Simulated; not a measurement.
The system is CsCo2S2, space group I4/mmm.

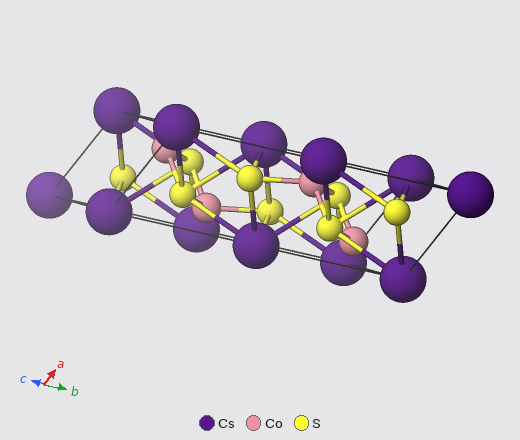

The structure (caesium purple, cobalt pink, sulfur yellow). Bonds to atoms that aren't drawn are left out. Some periodic images of atoms are drawn too.

```
Cs Co S
1.0
    -1.88287    1.88287    7.36798
     3.76575   -3.76575   14.73596
     1.88287    1.88287   -7.36798
Cs Co S
2 4 4
Direct
  0.00000 0.00000 0.00000
  0.00000 0.50000 0.00000
  0.75000 0.12500 0.50000
  0.75000 0.62500 0.50000
  0.25000 0.37500 0.50000
  0.25000 0.87500 0.50000
  0.34346 0.17173 0.00000
  0.34346 0.67173 0.00000
  0.65654 0.32827 0.00000
  0.65654 0.82827 0.00000
```

Method: PBEsol with U = 3.5 eV on Co d; plane-wave spin-polarised DFT, collinear, PAW, self-consistent single point; PAW set soft_1. Run with cutoff 420 eV, 10×5×10 k-mesh, Fermi-Dirac occupations, smearing width 0.05 eV, initial order antiferro q=(0,1/2,0) +-+-, supercell matrix ([1, 0, 0], [0, 2, 0], [0, 0, 1]), start orbitals atoms, PAW set soft 1, starting moments 0 0 3 -3 3 -3 0 0 0 0 μB. Functional: PBEsol with U = 3.5 eV on Co d. The cell is a computed entry of a database, at its computed volume; whether it is the phase that this substance takes at low temperature was not checked, so the results belong to this structure alone. This state has no gap, for one spin at least.

**Question.** What does the calculation give for the site moment?

Opposed moments of equal size cancel, so the cell has no net moment. Symmetry leaves 3 kinds of site among the 10 atoms, and equivalent atoms carry values of equal size. Of the site moment by atom, the largest in size is 2.04 μB, on Co3.

Site moment by atom:

```
atom  site moment (μB)
 Cs1              0.00
 Cs2              0.00
 Co3              2.04
 Co4             -2.04
 Co5              2.04
 Co6             -2.04
  S7              0.08
  S8             -0.08
  S9              0.08
 S10             -0.08
```

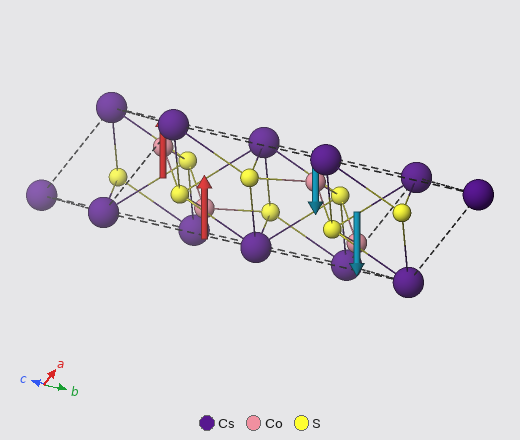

Site moment as arrows, the longest 2.04 μB. Up and down stand for the sign. Arrows give size and sign along the axis of quantisation, drawn up and down the page. The two directions have two colours.

Measured cost: 4.8 min on 4 threads of Arm Neoverse V1, shared host (SCF, PBEsol+U, spin-polarised, CsCo2S2, 10 atoms, k-mesh 10×5×10, cutoff 420 eV).

[Logs and program files are shortened in this print: banners, set-up blocks, solver, clock and traceback lines can be left out without a mark of their own.]

[Logs are printed without paths, hosts, clocks, repeated set-up lines and the standing remarks that a program may print on its own settings, such as how far it seeks lower states.]

[Hosts, paths, dates, database ids (printed as entryN), source tags and the programs' standing remarks are cut or masked in the printed files.]

[Where a cell is said to come from a database of computed structures, the database is the Materials Project.]
